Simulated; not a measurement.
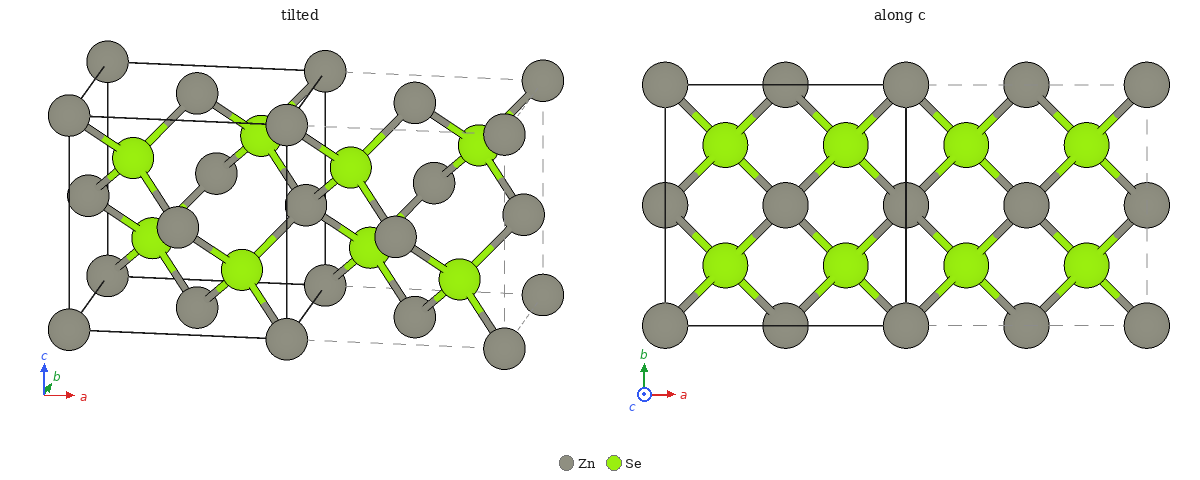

Shown here is a ball-and-stick view of the crystal, taken slightly off an axis and along the c axis. The structure is repeated 2×1×1 times; solid lines mark one conventional unit cell. Cell: a = 5.591 Å, b = 5.591 Å, c = 5.591 Å, α = 90.00°, β = 90.00°, γ = 90.00°.

- The structure is one of ZnSe.
- It is face-centred cubic, space group F-43m (No. 216).
- Prototype: zinc blende (sphalerite type).
- The cell comprises 4 formula units: 4 Zn, 4 Se.
- Zn is coordinated by four Se in a tetrahedral arrangement at about 2.4 Å. Se is coordinated by four Zn in a tetrahedral arrangement at about 2.4 Å.
- The bonds build a three-dimensional framework.

It goes back to a structure as deposited in the Crystallography Open Database. The cell was then strained or its atoms displaced on purpose. The atoms were relaxed in a fixed cell with the program, DFT, PBE, plane-wave PAW, scalar-relativistic, frozen cores.

At this level of theory the cell isn't at rest (compressed, at 5 GPa), so its distances can differ from those at equilibrium, the more so the softer the solid.

Cost: the run behind this (2 atoms in its input) needed 23 s on one thread of Intel Xeon at 2.5 GHz (Skylake/Cascade Lake), with a peak memory of 0.42 GiB. Command: `dft run input.yaml --threads 1 --pin off --max-ram 3072MiB --backend cpu --events-out ev --progress --plain --runs-dir out`. The host was shared, and the program was a development build.
